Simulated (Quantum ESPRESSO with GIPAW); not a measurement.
# Why O(3) and O(1) differ in the NMR of K₂MoO₄

K₂MoO₄ in the monoclinic space group C2/m. GIPAW with PBEsol, as programmed for Quantum ESPRESSO, gave the shielding tensors, after atoms and cell had been relaxed. The method adds up four parts: the currents of the core electrons, of the valence electrons as smooth waves, and two corrections for what these waves miss close to the nucleus, one diamagnetic and one paramagnetic.

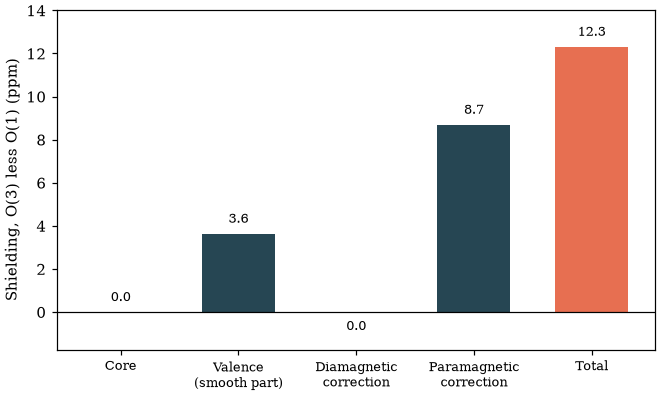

| site | neighbours | core | valence | diamagnetic corr. | paramagnetic corr. | shielding (ppm) |
| --- | --- | --- | --- | --- | --- | --- |
| O(1) | one Mo and four K at 1.77 to 2.90 Å | 270.5 | −91.1 | 17.0 | −489.9 | −293.4 |
| O(2) | one Mo and four K at 1.78 to 3.18 Å | 270.5 | −89.7 | 17.0 | −486.8 | −289.0 |
| O(3) | one Mo and four K at 1.78 to 3.20 Å | 270.5 | −87.5 | 17.0 | −481.2 | −281.1 |

O(3) is shielded by 12.3 ppm more than O(1). Most of this, 8.7 ppm, comes from the paramagnetic correction. The core, though it shields strongly, is taken from the free atom and drops out of the difference. The paramagnetic part depends on how easily the field mixes filled with empty states around the atom, which is where neighbours and bonds tell.

Values given without a source come from calculations.

Run time: 27 min on 4 MPI ranks of Arm Neoverse V1, shared host (Quantum ESPRESSO's gipaw.x, NMR shieldings, PBEsol, K2MoO4, 14 atoms, k-mesh 3×3×2, cutoff 55 Ry). The earlier runs whose files it reads are not counted.

[This study's Quantum ESPRESSO runs used a patched development version (8.0dev).]
